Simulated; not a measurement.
# TiRh$_{3}$: single-point calculation

System: TiRh$_{3}$ (Pm-3m, 4 atoms in the cell).
Method: DFT, PBE, plane waves, PAW, no spin polarisation.

The structure derives from an entry of the Crystallography Open Database. Figures and captions count atoms from 1; the log counts them from 0 in places.

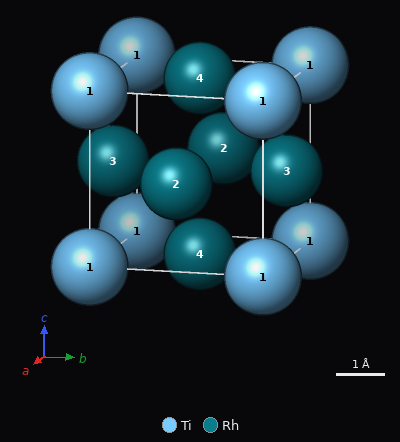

**Figure 1.** The input geometry (spheres-only view of the cell of the calculation, seen slightly off an axis; atoms are numbered from 1 in the order of the input). An atom can appear more than once, as a periodic image.

**Input**
```yaml
crystal:
  lattice:
    - [3.8220007246, 0.0, 0.0]
    - [0.0, 3.8220007246, 0.0]
    - [0.0, 0.0, 3.8220007246]
  atoms:
    - { symbol: Ti, position: [0.0, 0.0, 0.0] }
    - { symbol: Rh, position: [0.0, 0.5, 0.5] }
    - { symbol: Rh, position: [0.5, 0.0, 0.5] }
    - { symbol: Rh, position: [0.5, 0.5, 0.0] }
basis:
  ecutwfc: 420
  ecutrho_ratio: 4
kpoints:
  mp_grid: { grid: [10, 10, 10] }
hamiltonian:
  xc: pbe
scf:
  occupations: { method: gaussian, width: 0.3 }
output:
  forces: true
  stress: true
```

Run on 4 threads of Intel Xeon (Granite Rapids), 32 GiB of memory available, shared host.

Launched with:
```bash
dft run input.yaml --threads 4 --pin off --max-ram 9216MiB --backend cpu --events-out ev --progress --plain --runs-dir out
```

**Log**
```
Engine: dft, x86_64-unknown-linux-gnu
Pseudopotentials: kind: paw
Pseudopotential: Ti, paw, valence charge 12, recommended cutoff 420 eV (normal), Ti.paw
Pseudopotential: Rh, paw, valence charge 17, recommended cutoff 420 eV (normal), Rh.paw
Functional definition: PBE
  parameter kappa = 0.804
  parameter beta = 0.06672455060314922
  exchange = pbe_x(kappa = kappa, mu = beta*pi^2/3)
  correlation = pbe_c(beta = beta)
Crystal: 4 atoms, lattice volume = 55.831 Å³
Basis set: ecut = 420 eV, 1045 PW (Γ), exchange–correlation on 54×54×54 points (8 copies of the dense FFT grid, shifted against one another)
Bands: 38, of which v1, the nominal top of the filled ones, is band 32 counted from 1 (31 counted from 0)
Symmetry: 48 space group operations
Space group: Pm-3m (ITA 221), of the structure as read, at distance tolerance 3.8e-5 Å
k-points: 56 of 1000
Non-local potential: Ti, projectors of the file, l = 0: 3, l = 1: 2, l = 2: 3, l = 3: 1
Non-local potential: Rh, projectors of the file, l = 0: 3, l = 1: 2, l = 2: 2, l = 3: 1
PAW form: soft (Blöchl's): semilocal exchange-correlation on the pseudo side does not see the compensation charge
PAW one-centre angular grid: Ti, 590 points (default); XC on 64 Gauss nodes
PAW one-centre angular grid: Rh, 590 points (default); XC on 64 Gauss nodes
Initial density: superposition of atomic densities (neutral atoms: chi_scale 0, normalization atom), corrected by the library's trained network
Initial wavefunctions: pseudopotential atomic-orbital guess
Functional: x = pbe(κ = 0.804, μ = 0.2195149727645171), c = pbe(β = 0.06672455060314922)
SCF iter   1: F=—  HF=-21710.909457 eV  |F-HF|=—  |Δ(HF+E_count)|=         —  Δρ=7.65e-3  dr2=2.87e-2  ethr=1.77e-3  ⟨swp⟩=4.9  Hψ=6461  notcnv=0
preconditioner: auto → Kerker (q_TF=auto, 2.784 Å⁻¹)  [metal: Δε(μ)=0.029 eV  Ē_g=4.629 eV  σ=0.300 eV  W_gap=0.05  n_scr=18 (ndim 8)  ℏωp=27.7 eV  f_vac=0.000  D(μ)=3.44/eV (n_scr^D=32)]
SCF iter   2: F=—  HF=-21710.910312 eV  |F-HF|=—  |Δ(HF+E_count)|=   8.55e-4  Δρ=4.07e-3  dr2=9.03e-3  ethr=4.56e-5  ⟨swp⟩=1.8  Hψ=2834  notcnv=0
SCF iter   3: F=—  HF=-21710.909557 eV  |F-HF|=—  |Δ(HF+E_count)|=   7.55e-4  Δρ=4.17e-4  dr2=8.27e-5  ethr=1.43e-5  ⟨swp⟩=1.6  Hψ=2208  notcnv=0
SCF iter   4: F=—  HF=-21710.909481 eV  |F-HF|=—  |Δ(HF+E_count)|=   7.66e-5  Δρ=1.37e-4  dr2=9.12e-6  ethr=1.31e-7  ⟨swp⟩=2.1  Hψ=3118  notcnv=0
SCF iter   5: F=—  HF=-21710.909479 eV  |F-HF|=—  |Δ(HF+E_count)|=   1.16e-6  Δρ=3.78e-5  dr2=5.64e-7  ethr=1.45e-8  ⟨swp⟩=2.3  Hψ=3280  notcnv=0
SCF iter   6: F=-21710.909479 eV  HF=-21710.909479 eV  |F-HF|=8.35e-9  |Δ(HF+E_count)|=   7.87e-9  Δρ=8.88e-6  dr2=3.91e-8  ethr=1.59e-10  ⟨swp⟩=4.0  Hψ=6738  notcnv=0
SCF 1 converged in 6 iterations: F = -21710.909479 eV  dr2 = 3.91e-8
  greatest PAW one-centre occupation: 1.000 electrons in one spin orbital (limit 2), on the Rh atom at site 3 (counted from 0), in its partial waves of l = 0
```

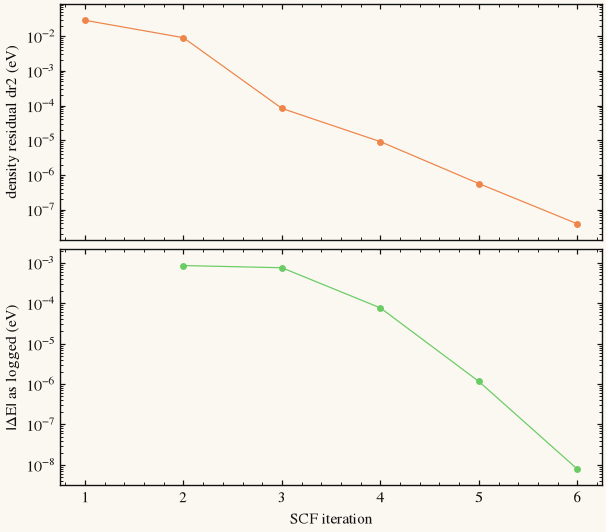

**Figure 2.** Convergence of the self-consistent field: density residual dr2 and size of the energy change against the SCF iteration. The residual falls at every step.

```
SCF converged after 6 iterations
Free energy (F): -21710.909479 eV
Harris-Foulkes:  -21710.909479 eV  (|F-HF|=8.35e-9)
Internal energy: -21710.753797 eV  (E = F + TS)
E sigma→0 (E₀):  -21710.831638 eV
Entropy (-TS):   -0.155682 eV (-38.921 meV/atom)
Fermi energy:    20.588834 eV
--- Per-component energies (eV) ---
  E_band       = -406.776390
  E_kinetic    = 1996.835083
  E_local      = -5579.616051  (includes V_loc(G=0)·N_el)
  E_nonlocal   = 1069.835044
  E_hartree    = 2025.633614
  E_xc         = -765.995881
  E_vxc        = -961.466670  (∫ρ·V_xc dr)
  E_paw        = -11807.854868  (= ΣΔE_a)
  E_vpaw       = -983.627494  (= ΣTr[D̂ρ^β])
  E_aug_tail   = 0.002721  (compensation charges beyond the density's cutoff)
  E_ewald      = -8649.593460
  E_smearing   = -0.155682  (= −TS)
  E_closure    = 0.000000  (closes the sum)
  Σ components = -21710.909479   (vs F -21710.909479, Δ=0.00e0)
--- Forces (eV/Å), atoms counted from 1 ---
  atom   1  Ti     0.00000000    -0.00000000    -0.00000000
  atom   2  Rh     0.00000000    -0.00000000     0.00000000
  atom   3  Rh     0.00000000    -0.00000000     0.00000000
  atom   4  Rh    -0.00000000     0.00000000     0.00000000
  max |Σ_I F_I| component: 9.53e-29 eV/Å
--- Stress (GPa, compression-positive) ---
        5.281226      -0.000000       0.000000
       -0.000000       5.281226       0.000000
        0.000000       0.000000       5.281226
  P = ⅓ Tr σ = 5.2812 GPa (52.812 kbar)
```

**Key numbers**

```csv
quantity,value
outcome,converged
space group (tolerance 0.01 Å),Pm-3m (221)
electrons treated,63
free energy,−21710.9095 eV
Fermi energy,20.589 eV
pressure,5.28 GPa
largest force (length of the vector),under 0.001 eV/Å
wall time,0.71 s (CPU time 2.4 s)
peak memory,0.47 GiB
```

**Notes**

Settings chosen away from the usual ones: scf.occupations.method = "gaussian", scf.occupations.width = 0.3. These settings are looser than, or depart from, a standard set-up, so the numbers are not reference values for this system.
